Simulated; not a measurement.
# SiGe₂H (quartet): PBE, r2SCAN, B97M-V, PBE0, B3LYP over vertical spin and charge gaps and displaced geometries, cc-pVDZ, part 2 of 3

Gaussian basis; cc-pVDZ, all electrons in the functionals. The steps go on from the part before.

**15. r2SCAN, displaced geometry v2**

in.yaml

```yaml
crystal:
  periodic: [false, false, false]
  atoms:
    - {symbol: Ge, position_ang: [0.064554, -0.314526, 2.941403]}
    - {symbol: Ge, position_ang: [-0.100364, -0.204912, 0.558993]}
    - {symbol: Si, position_ang: [-0.023688, -0.480209, -1.771386]}
    - {symbol: H, position_ang: [0.059498, 0.999647, -1.729010]}
basis:
  gaussian: {orbitals: cc-pVDZ}
magnetization: {spin_polarized: true, initial_magnetization: 3}
hamiltonian: {xc: {name: r2SCAN}}
output: {forces: true}
```

Launch:

```bash
$ dft run in.yaml --threads 1 --pin off --events-out ev --progress --plain --max-ram 2393MiB
```

What it wrote:

```text
Functional definition: r2SCAN
  name "r2SCAN"
  cite "Furness, Kaplan, Ning, Perdew & Sun, J. Phys. Chem. Lett. 11, 8208 (2020) doi:10.1021/acs.jpclett.0c02405"
  cite "Furness, Kaplan, Ning, Perdew & Sun, J. Phys. Chem. Lett. 11, 9248 (2020) doi:10.1021/acs.jpclett.0c03077"
  parent r2scan
  parameter k0 = 0.174
  parameter k1 = 0.065
  parameter a1 = 4.9479
  exchange = r2scan_x(k0 = k0, k1 = k1, a1 = a1)
  correlation = r2scan_c
886 factors; integrals over basis functions are off by at most 1.3e-3 eV
mean field evaluation 1: about -120923.1440 eV, gradient 1.0e1 eV
mean field evaluation 2: about -120911.1281 eV, gradient 3.3e1 eV
mean field evaluation 4: about -120924.1201 eV, gradient 2.6e0 eV
mean field evaluation 8: about -120924.1982 eV, gradient 2.0e-1 eV
mean field evaluation 16: about -120924.1986 eV, gradient 3.9e-4 eV
mean field evaluation 32: about -120924.1873 eV, gradient 5.6e-1 eV
mean field -120924.19858171 eV, -4443.8823325122 hartree, gradient 2.9e-5 eV, S^2 3.765024; 8 other end points of the search recorded, 0 dependent functions left out
the calculation of the forces begins
reference -120924.19859307 eV, -4443.8823329297 hartree; 41, 38 occupied and 36, 39 virtual orbitals, 886 factors
Total energy: -120924.19859307 eV, -4443.8823329297 hartree
Atom 0 at     0.064554    -0.314526     2.941403 Å, force    -0.024880    -0.002564     0.119954 eV/Å
Atom 1 at    -0.100364    -0.204912     0.558993 Å, force     0.054782    -0.068999    -0.113811 eV/Å
Atom 2 at    -0.023688    -0.480209    -1.771386 Å, force    -0.086174    -1.000337     0.072242 eV/Å
Atom 3 at     0.059498     0.999647    -1.729010 Å, force     0.056272     1.071901    -0.078385 eV/Å
Dipole moment:    -0.015612     0.073251     0.197309 e Å
```

Run time: 27 s. Hardware: 1 thread of Arm Neoverse V1, shared host.

From the report: ⟨S²⟩ of the determinant 3.765 (pure quartet: 3.75).

From charge 0, quartet: +3.7 kJ/mol.

**16. B97M-V, charge 0, quartet**

in.yaml

```yaml
crystal:
  periodic: [false, false, false]
  atoms:
    - {symbol: Ge, position_ang: [-0.000015, -0.338275, 2.950562]}
    - {symbol: Ge, position_ang: [-0.000058, -0.237035, 0.556558]}
    - {symbol: Si, position_ang: [-0.000003, -0.479908, -1.765641]}
    - {symbol: H, position_ang: [0.000075, 1.055218, -1.741479]}
basis:
  gaussian: {orbitals: cc-pVDZ}
magnetization: {spin_polarized: true, initial_magnetization: 3}
hamiltonian: {xc: {name: B97M-V}}
```

Launched as before.

What it wrote, shortened:

```text
Functional definition: B97M-V
  name "B97M-V"
  cite "Mardirossian & Head-Gordon, J. Chem. Phys. 142, 074111 (2015) doi:10.1063/1.4907719"
  cite "Becke, J. Chem. Phys. 107, 8554 (1997) doi:10.1063/1.475007"
  cite "Vydrov & Van Voorhis, J. Chem. Phys. 133, 244103 (2010) doi:10.1063/1.3521275"
  # Of w^i u^j: cxij and so on, Table III.
[...]
  gx(w, u) = cx00 + cx01*u + cx02*u^2 + (cx10 + cx11*u)*w
[...]
      + integral(e_c_pw_mod_opposite_spin*gos(b97_w_opposite, b97_u_opposite)) + vv10(b, c)
886 factors; integrals over basis functions are off by at most 1.3e-3 eV
[...]
mean field -120902.03464562 eV, -4443.0678228843 hartree, gradient 2.9e-5 eV, S^2 3.759824; 6 other end points of the search recorded, 0 dependent functions left out
reference -120902.03469265 eV, -4443.0678246124 hartree; 41, 38 occupied and 36, 39 virtual orbitals, 886 factors
Total energy: -120902.03469265 eV, -4443.0678246124 hartree
```

It took 44 s on 1 thread of Arm Neoverse V1, shared host; peak memory 0.27 GiB.

From the report: ⟨S²⟩ of the determinant 3.760 (pure quartet: 3.75).

**17. B97M-V, charge 0, sextet**

in.yaml: that of step 16 with these lines changed.

```diff
@@ -9,3 +9,3 @@
   gaussian: {orbitals: cc-pVDZ}
-magnetization: {spin_polarized: true, initial_magnetization: 3}
+magnetization: {spin_polarized: true, initial_magnetization: 5}
 hamiltonian: {xc: {name: B97M-V}}
```

The command is unchanged.

What it wrote, shortened:

```text
Functional definition: B97M-V
  name "B97M-V"
  cite "Mardirossian & Head-Gordon, J. Chem. Phys. 142, 074111 (2015) doi:10.1063/1.4907719"
  cite "Becke, J. Chem. Phys. 107, 8554 (1997) doi:10.1063/1.475007"
  cite "Vydrov & Van Voorhis, J. Chem. Phys. 133, 244103 (2010) doi:10.1063/1.3521275"
  # Of w^i u^j: cxij and so on, Table III.
[...]
  gx(w, u) = cx00 + cx01*u + cx02*u^2 + (cx10 + cx11*u)*w
[...]
      + integral(e_c_pw_mod_opposite_spin*gos(b97_w_opposite, b97_u_opposite)) + vv10(b, c)
886 factors; integrals over basis functions are off by at most 1.3e-3 eV
[...]
mean field -120899.77134506 eV, -4442.9846481225 hartree, gradient 2.7e-5 eV, S^2 8.757105; 5 other end points of the search recorded, 0 dependent functions left out
reference -120899.77139417 eV, -4442.9846499276 hartree; 42, 37 occupied and 35, 40 virtual orbitals, 886 factors
Total energy: -120899.77139417 eV, -4442.9846499276 hartree
```

It took 32 s on 1 thread of Arm Neoverse V1, shared host; peak memory 0.27 GiB.

From the report: ⟨S²⟩ of the determinant 8.757 (pure sextet: 8.75).

From charge 0, quartet: +218.4 kJ/mol.

**18. PBE0, charge 0, quartet**

in.yaml: that of step 17 with these lines changed.

```diff
@@ -9,3 +9,4 @@
   gaussian: {orbitals: cc-pVDZ}
-magnetization: {spin_polarized: true, initial_magnetization: 5}
-hamiltonian: {xc: {name: B97M-V}}
+magnetization: {spin_polarized: true, initial_magnetization: 3}
+hamiltonian: {xc: {name: PBE0}}
+output: {orbitals: {seedname: orbitals}}
```

Launched as before.

What it wrote, shortened:

```text
Functional definition: PBE0
  name "PBE0"
  cite "Adamo & Barone, J. Chem. Phys. 110, 6158 (1999) doi:10.1063/1.478522"
  cite "Perdew, Burke & Ernzerhof, Phys. Rev. Lett. 77, 3865 (1996) doi:10.1103/PhysRevLett.77.3865"
  parent pbe
[...]
886 factors; integrals over basis functions are off by at most 1.3e-3 eV
[...]
mean field -120908.02692493 eV, -4443.2880350870 hartree, gradient 4.2e-5 eV, S^2 3.758874; 6 other end points of the search recorded, 0 dependent functions left out
reference -120908.02695160 eV, -4443.2880360672 hartree; 41, 38 occupied and 36, 39 virtual orbitals, 886 factors
Total energy: -120908.02695160 eV, -4443.2880360672 hartree
```

Run time: 13 s. Hardware: 1 thread of Arm Neoverse V1, shared host.

From the report: ⟨S²⟩ of the determinant 3.759 (pure quartet: 3.75).

**19. PBE0, charge 0, doublet**

in.yaml: that of step 18 with these lines changed.

```diff
@@ -9,4 +9,4 @@
   gaussian: {orbitals: cc-pVDZ}
-magnetization: {spin_polarized: true, initial_magnetization: 3}
+magnetization: {spin_polarized: true, initial_magnetization: 1}
 hamiltonian: {xc: {name: PBE0}}
-output: {orbitals: {seedname: orbitals}}
+output: {forces: true, orbitals: {seedname: orbitals}}
```

Launched as before.

What it wrote:

```text
Functional definition: PBE0
  name "PBE0"
  cite "Adamo & Barone, J. Chem. Phys. 110, 6158 (1999) doi:10.1063/1.478522"
  cite "Perdew, Burke & Ernzerhof, Phys. Rev. Lett. 77, 3865 (1996) doi:10.1103/PhysRevLett.77.3865"
  parent pbe
  parameter a = 0.25
  parameter kappa = 0.804
  parameter beta = 0.06672455060314922
  exchange = (1 - a)*pbe_x(kappa = kappa, mu = beta*pi^2/3) + a*exact_x
  correlation = pbe_c(beta = beta)
886 factors; integrals over basis functions are off by at most 1.3e-3 eV
mean field evaluation 1: about -120907.0840 eV, gradient 1.1e1 eV
mean field evaluation 2: about -120888.8187 eV, gradient 4.3e1 eV
mean field evaluation 4: about -120908.5492 eV, gradient 1.4e0 eV
mean field evaluation 8: about -120908.6032 eV, gradient 2.2e-1 eV
mean field evaluation 16: about -120908.6354 eV, gradient 4.2e-2 eV
mean field evaluation 32: about -120908.6357 eV, gradient 3.2e-5 eV
mean field evaluation 64: about -120907.8533 eV, gradient 8.7e-1 eV
mean field -120908.63571776 eV, -4443.3104078110 hartree, gradient 3.0e-6 eV, S^2 1.017894; 7 other end points of the search recorded, 0 dependent functions left out
the calculation of the forces begins
reference -120908.63574265 eV, -4443.3104087257 hartree; 40, 39 occupied and 37, 38 virtual orbitals, 886 factors
Total energy: -120908.63574265 eV, -4443.3104087257 hartree
Atom 0 at    -0.000015    -0.338275     2.950562 Å, force    -0.000015     0.041915    -0.819694 eV/Å
Atom 1 at    -0.000058    -0.237035     0.556558 Å, force     0.000026    -0.096260     0.341615 eV/Å
Atom 2 at    -0.000003    -0.479908    -1.765641 Å, force    -0.000022    -0.152393     0.470089 eV/Å
Atom 3 at     0.000075     1.055218    -1.741479 Å, force     0.000011     0.206738     0.007991 eV/Å
Dipole moment:     0.000001     0.040843     0.203509 e Å
```

Run time: 25 s. Hardware: 1 thread of Arm Neoverse V1, shared host; peak memory 0.28 GiB.

From the report: ⟨S²⟩ of the determinant 1.018 (pure doublet: 0.75).

From charge 0, quartet: -58.7 kJ/mol.

**20. PBE0, charge 0, sextet**

in.yaml: that of step 19 with these lines changed.

```diff
@@ -9,3 +9,3 @@
   gaussian: {orbitals: cc-pVDZ}
-magnetization: {spin_polarized: true, initial_magnetization: 1}
+magnetization: {spin_polarized: true, initial_magnetization: 5}
 hamiltonian: {xc: {name: PBE0}}
```

The command is unchanged.

What it wrote:

```text
Functional definition: PBE0
  name "PBE0"
  cite "Adamo & Barone, J. Chem. Phys. 110, 6158 (1999) doi:10.1063/1.478522"
  cite "Perdew, Burke & Ernzerhof, Phys. Rev. Lett. 77, 3865 (1996) doi:10.1103/PhysRevLett.77.3865"
  parent pbe
  parameter a = 0.25
  parameter kappa = 0.804
  parameter beta = 0.06672455060314922
  exchange = (1 - a)*pbe_x(kappa = kappa, mu = beta*pi^2/3) + a*exact_x
  correlation = pbe_c(beta = beta)
886 factors; integrals over basis functions are off by at most 1.3e-3 eV
mean field evaluation 1: about -120905.3965 eV, gradient 6.4e0 eV
mean field evaluation 2: about -120905.4403 eV, gradient 5.8e0 eV
mean field evaluation 4: about -120905.8228 eV, gradient 6.6e-1 eV
mean field evaluation 8: about -120905.8555 eV, gradient 1.0e-1 eV
mean field evaluation 16: about -120905.8558 eV, gradient 1.3e-3 eV
mean field evaluation 32: about -120905.8106 eV, gradient 7.6e-1 eV
mean field -120905.85575141 eV, -4443.2082459318 hartree, gradient 1.6e-5 eV, S^2 8.760756; 7 other end points of the search recorded, 0 dependent functions left out
the calculation of the forces begins
reference -120905.85577952 eV, -4443.2082469649 hartree; 42, 37 occupied and 35, 40 virtual orbitals, 886 factors
Total energy: -120905.85577952 eV, -4443.2082469649 hartree
Atom 0 at    -0.000015    -0.338275     2.950562 Å, force     0.000013    -0.405870     1.317351 eV/Å
Atom 1 at    -0.000058    -0.237035     0.556558 Å, force    -0.000042     0.520584    -0.347309 eV/Å
Atom 2 at    -0.000003    -0.479908    -1.765641 Å, force     0.000039    -0.129420    -0.444263 eV/Å
Atom 3 at     0.000075     1.055218    -1.741479 Å, force    -0.000009     0.014706    -0.525779 eV/Å
Dipole moment:    -0.000002    -0.009999    -0.083413 e Å
```

It took 17 s on 1 thread of Arm Neoverse V1, shared host.

From the report: ⟨S²⟩ of the determinant 8.761 (pure sextet: 8.75).

From charge 0, quartet: +209.5 kJ/mol.

**21. PBE0, charge 1, triplet**

in.yaml: that of step 20 with these lines changed.

```diff
@@ -9,3 +9,4 @@
   gaussian: {orbitals: cc-pVDZ}
-magnetization: {spin_polarized: true, initial_magnetization: 5}
+total_charge: 1
+magnetization: {spin_polarized: true, initial_magnetization: 2}
 hamiltonian: {xc: {name: PBE0}}
```

Launched as before.

What it wrote:

```text
Functional definition: PBE0
  name "PBE0"
  cite "Adamo & Barone, J. Chem. Phys. 110, 6158 (1999) doi:10.1063/1.478522"
  cite "Perdew, Burke & Ernzerhof, Phys. Rev. Lett. 77, 3865 (1996) doi:10.1103/PhysRevLett.77.3865"
  parent pbe
  parameter a = 0.25
  parameter kappa = 0.804
  parameter beta = 0.06672455060314922
  exchange = (1 - a)*pbe_x(kappa = kappa, mu = beta*pi^2/3) + a*exact_x
  correlation = pbe_c(beta = beta)
886 factors; integrals over basis functions are off by at most 1.3e-3 eV
mean field evaluation 1: about -120898.7240 eV, gradient 1.4e1 eV
mean field evaluation 2: about -120876.2181 eV, gradient 4.3e1 eV
mean field evaluation 4: about -120900.8642 eV, gradient 3.5e0 eV
mean field evaluation 8: about -120901.0133 eV, gradient 4.0e-1 eV
mean field evaluation 16: about -120901.0165 eV, gradient 3.0e-3 eV
mean field evaluation 32: about -120900.9952 eV, gradient 3.8e-1 eV
mean field -120901.01648656 eV, -4443.0304062286 hartree, gradient 2.0e-5 eV, S^2 2.006118; 6 other end points of the search recorded, 0 dependent functions left out
the calculation of the forces begins
reference -120901.01651222 eV, -4443.0304071716 hartree; 40, 38 occupied and 37, 39 virtual orbitals, 886 factors
Total energy: -120901.01651222 eV, -4443.0304071716 hartree
Atom 0 at    -0.000015    -0.338275     2.950562 Å, force    -0.000001    -0.015373     0.193808 eV/Å
Atom 1 at    -0.000058    -0.237035     0.556558 Å, force    -0.000013     0.107128     0.581325 eV/Å
Atom 2 at    -0.000003    -0.479908    -1.765641 Å, force     0.000010    -0.200980    -0.781824 eV/Å
Atom 3 at     0.000075     1.055218    -1.741479 Å, force     0.000004     0.109225     0.006691 eV/Å
Dipole moment:     0.000007     0.015303    -0.239002 e Å
```

Run time: 16 s. Hardware: 1 thread of Arm Neoverse V1, shared host.

From the report: ⟨S²⟩ of the determinant 2.006 (pure triplet: 2.00).

From charge 0, quartet: +676.4 kJ/mol.

The fields below are evaluated on a grid from the run's orbitals.

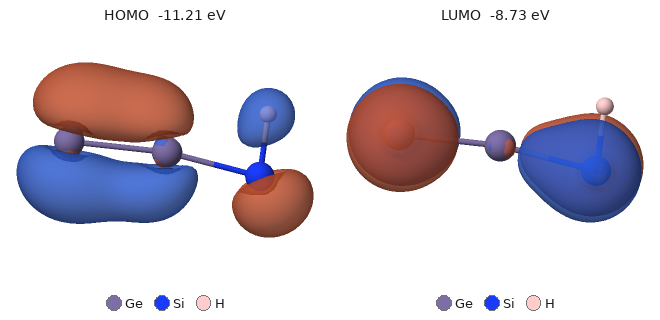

PBE0/cc-pVDZ orbitals (alpha spin) near the gap, drawn at the value that encloses 70 % of each; the two colours are the two signs.

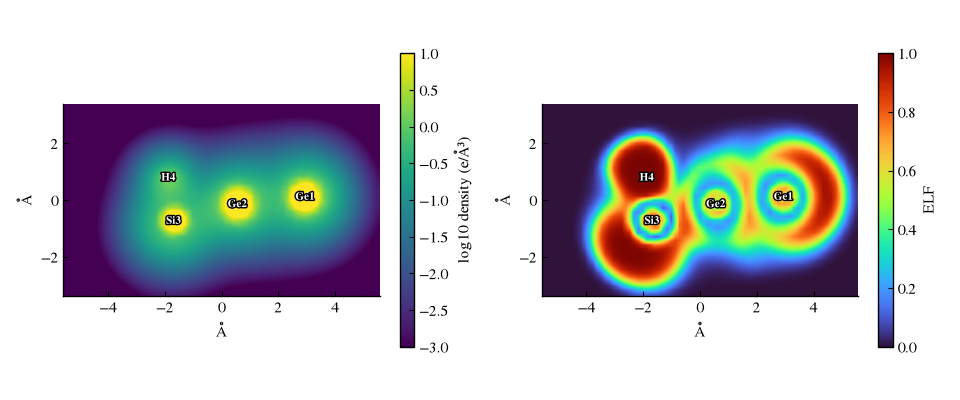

Density (left) and ELF (right) in a plane through or near 4 of the atoms.

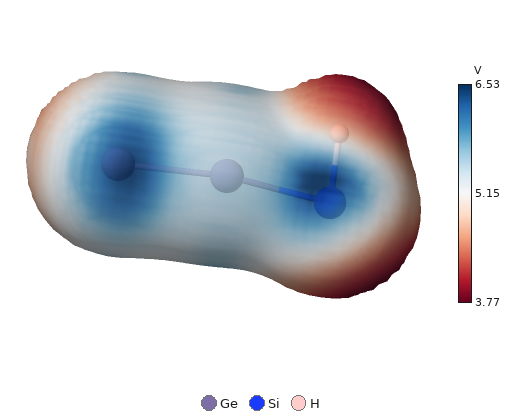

Electrostatic potential on the surface of density 0.002 e/bohr³; red is low, blue high. It runs from 3.77 to 6.53 V.

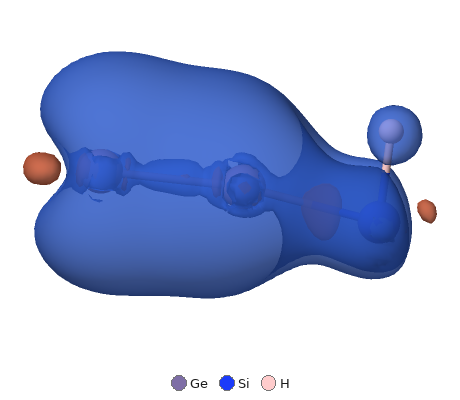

Spin density at ±0.01 e/Å³ (alpha excess blue, beta excess red).

**22. PBE0, charge 1, quintet**

in.yaml: that of step 21 with these lines changed.

```diff
@@ -10,4 +10,4 @@
 total_charge: 1
-magnetization: {spin_polarized: true, initial_magnetization: 2}
+magnetization: {spin_polarized: true, initial_magnetization: 4}
 hamiltonian: {xc: {name: PBE0}}
-output: {forces: true, orbitals: {seedname: orbitals}}
+output: {orbitals: {seedname: orbitals}}
```

Launched as before.

What it wrote, shortened:

```text
Functional definition: PBE0
  name "PBE0"
  cite "Adamo & Barone, J. Chem. Phys. 110, 6158 (1999) doi:10.1063/1.478522"
  cite "Perdew, Burke & Ernzerhof, Phys. Rev. Lett. 77, 3865 (1996) doi:10.1103/PhysRevLett.77.3865"
  parent pbe
[...]
886 factors; integrals over basis functions are off by at most 1.3e-3 eV
[...]
mean field -120899.91483923 eV, -4442.9899214362 hartree, gradient 2.8e-5 eV, S^2 6.010654; 2 other end points of the search recorded, 0 dependent functions left out
reference -120899.91486695 eV, -4442.9899224548 hartree; 41, 37 occupied and 36, 40 virtual orbitals, 886 factors
Total energy: -120899.91486695 eV, -4442.9899224548 hartree
```

Run time: 9.5 s. Hardware: 1 thread of Arm Neoverse V1, shared host.

From the report: ⟨S²⟩ of the determinant 6.011 (pure quintet: 6.00).

From charge 0, quartet: +782.7 kJ/mol.

**23. PBE0, displaced geometry v1**

in.yaml

```yaml
crystal:
  periodic: [false, false, false]
  atoms:
    - {symbol: Ge, position_ang: [0.002322, -0.340120, 2.972783]}
    - {symbol: Ge, position_ang: [0.001446, -0.255022, 0.567626]}
    - {symbol: Si, position_ang: [0.049465, -0.438585, -1.797186]}
    - {symbol: H, position_ang: [-0.053234, 1.033727, -1.743222]}
basis:
  gaussian: {orbitals: cc-pVDZ}
magnetization: {spin_polarized: true, initial_magnetization: 3}
hamiltonian: {xc: {name: PBE0}}
output: {orbitals: {seedname: orbitals}}
```

The command is unchanged.

What it wrote, shortened:

```text
Functional definition: PBE0
  name "PBE0"
  cite "Adamo & Barone, J. Chem. Phys. 110, 6158 (1999) doi:10.1063/1.478522"
  cite "Perdew, Burke & Ernzerhof, Phys. Rev. Lett. 77, 3865 (1996) doi:10.1103/PhysRevLett.77.3865"
  parent pbe
[...]
886 factors; integrals over basis functions are off by at most 1.2e-3 eV
[...]
mean field -120907.98513360 eV, -4443.2864992840 hartree, gradient 4.5e-5 eV, S^2 3.758886; 6 other end points of the search recorded, 0 dependent functions left out
reference -120907.98516043 eV, -4443.2865002701 hartree; 41, 38 occupied and 36, 39 virtual orbitals, 886 factors
Total energy: -120907.98516043 eV, -4443.2865002701 hartree
```

Run time: 11 s. Hardware: 1 thread of Arm Neoverse V1, shared host.

From the report: ⟨S²⟩ of the determinant 3.759 (pure quartet: 3.75).

From charge 0, quartet: +4.0 kJ/mol.

**24. PBE0, displaced geometry v2**

in.yaml

```yaml
crystal:
  periodic: [false, false, false]
  atoms:
    - {symbol: Ge, position_ang: [0.064554, -0.314526, 2.941403]}
    - {symbol: Ge, position_ang: [-0.100364, -0.204912, 0.558993]}
    - {symbol: Si, position_ang: [-0.023688, -0.480209, -1.771386]}
    - {symbol: H, position_ang: [0.059498, 0.999647, -1.729010]}
basis:
  gaussian: {orbitals: cc-pVDZ}
magnetization: {spin_polarized: true, initial_magnetization: 3}
hamiltonian: {xc: {name: PBE0}}
output: {forces: true, orbitals: {seedname: orbitals}}
```

The command is unchanged.

What it wrote:

```text
Functional definition: PBE0
  name "PBE0"
  cite "Adamo & Barone, J. Chem. Phys. 110, 6158 (1999) doi:10.1063/1.478522"
  cite "Perdew, Burke & Ernzerhof, Phys. Rev. Lett. 77, 3865 (1996) doi:10.1103/PhysRevLett.77.3865"
  parent pbe
  parameter a = 0.25
  parameter kappa = 0.804
  parameter beta = 0.06672455060314922
  exchange = (1 - a)*pbe_x(kappa = kappa, mu = beta*pi^2/3) + a*exact_x
  correlation = pbe_c(beta = beta)
886 factors; integrals over basis functions are off by at most 1.3e-3 eV
mean field evaluation 1: about -120907.1226 eV, gradient 8.9e0 eV
mean field evaluation 2: about -120904.6060 eV, gradient 1.7e1 eV
mean field evaluation 4: about -120907.9546 eV, gradient 8.1e-1 eV
mean field evaluation 8: about -120907.9865 eV, gradient 1.1e-1 eV
mean field evaluation 16: about -120907.9870 eV, gradient 2.1e-3 eV
mean field evaluation 32: about -120907.4461 eV, gradient 3.1e0 eV
mean field -120907.98702718 eV, -4443.2865688718 hartree, gradient 4.1e-5 eV, S^2 3.759077; 4 other end points of the search recorded, 0 dependent functions left out
the calculation of the forces begins
reference -120907.98705335 eV, -4443.2865698334 hartree; 41, 38 occupied and 36, 39 virtual orbitals, 886 factors
Total energy: -120907.98705335 eV, -4443.2865698334 hartree
Atom 0 at     0.064554    -0.314526     2.941403 Å, force    -0.024017     0.004236     0.135503 eV/Å
Atom 1 at    -0.100364    -0.204912     0.558993 Å, force     0.054330    -0.071304    -0.117157 eV/Å
Atom 2 at    -0.023688    -0.480209    -1.771386 Å, force    -0.089153    -1.041420     0.042084 eV/Å
Atom 3 at     0.059498     0.999647    -1.729010 Å, force     0.058840     1.108488    -0.060430 eV/Å
Dipole moment:    -0.015778     0.073019     0.218106 e Å
```

Run time: 13 s. Hardware: 1 thread of Arm Neoverse V1, shared host.

From the report: ⟨S²⟩ of the determinant 3.759 (pure quartet: 3.75).

From charge 0, quartet: +3.8 kJ/mol.

**25. B3LYP, charge 0, quartet**

in.yaml

```yaml
crystal:
  periodic: [false, false, false]
  atoms:
    - {symbol: Ge, position_ang: [-0.000015, -0.338275, 2.950562]}
    - {symbol: Ge, position_ang: [-0.000058, -0.237035, 0.556558]}
    - {symbol: Si, position_ang: [-0.000003, -0.479908, -1.765641]}
    - {symbol: H, position_ang: [0.000075, 1.055218, -1.741479]}
basis:
  gaussian: {orbitals: cc-pVDZ}
magnetization: {spin_polarized: true, initial_magnetization: 3}
hamiltonian: {xc: {name: B3LYP}}
```

Launched as before.

What it wrote, shortened:

```text
Functional definition: B3LYP
  name "B3LYP"
  cite "Stephens, Devlin, Chabalowski & Frisch, J. Phys. Chem. 98, 11623 (1994) doi:10.1021/j100096a001"
  cite "Becke, Phys. Rev. A 38, 3098 (1988) doi:10.1103/PhysRevA.38.3098"
  cite "Lee, Yang & Parr, Phys. Rev. B 37, 785 (1988) doi:10.1103/PhysRevB.37.785"
  cite "Vosko, Wilk & Nusair, Can. J. Phys. 58, 1200 (1980) doi:10.1139/p80-159"
[...]
886 factors; integrals over basis functions are off by at most 1.3e-3 eV
[...]
mean field -120928.55490156 eV, -4444.0424243137 hartree, gradient 1.0e-5 eV, S^2 3.755261; 5 other end points of the search recorded, 0 dependent functions left out
reference -120928.55513618 eV, -4444.0424329360 hartree; 41, 38 occupied and 36, 39 virtual orbitals, 886 factors
Total energy: -120928.55513618 eV, -4444.0424329360 hartree
```

Wall time 14 s (1 thread of Arm Neoverse V1, shared host).

From the report: ⟨S²⟩ of the determinant 3.755 (pure quartet: 3.75).

**26. B3LYP, charge 0, doublet**

in.yaml: that of step 25 with these lines changed.

```diff
@@ -9,3 +9,3 @@
   gaussian: {orbitals: cc-pVDZ}
-magnetization: {spin_polarized: true, initial_magnetization: 3}
+magnetization: {spin_polarized: true, initial_magnetization: 1}
 hamiltonian: {xc: {name: B3LYP}}
```

The command is unchanged.

What it wrote, shortened:

```text
Functional definition: B3LYP
  name "B3LYP"
  cite "Stephens, Devlin, Chabalowski & Frisch, J. Phys. Chem. 98, 11623 (1994) doi:10.1021/j100096a001"
  cite "Becke, Phys. Rev. A 38, 3098 (1988) doi:10.1103/PhysRevA.38.3098"
  cite "Lee, Yang & Parr, Phys. Rev. B 37, 785 (1988) doi:10.1103/PhysRevB.37.785"
  cite "Vosko, Wilk & Nusair, Can. J. Phys. 58, 1200 (1980) doi:10.1139/p80-159"
[...]
886 factors; integrals over basis functions are off by at most 1.3e-3 eV
[...]
mean field -120929.30801595 eV, -4444.0701007573 hartree, gradient 1.2e-5 eV, S^2 0.847966; 6 other end points of the search recorded, 0 dependent functions left out
reference -120929.30824460 eV, -4444.0701091598 hartree; 40, 39 occupied and 37, 38 virtual orbitals, 886 factors
Total energy: -120929.30824460 eV, -4444.0701091598 hartree
```

Wall time 14 s (1 thread of Arm Neoverse V1, shared host).

From the report: ⟨S²⟩ of the determinant 0.848 (pure doublet: 0.75).

From charge 0, quartet: -72.7 kJ/mol.

[end of part 2 of 3]
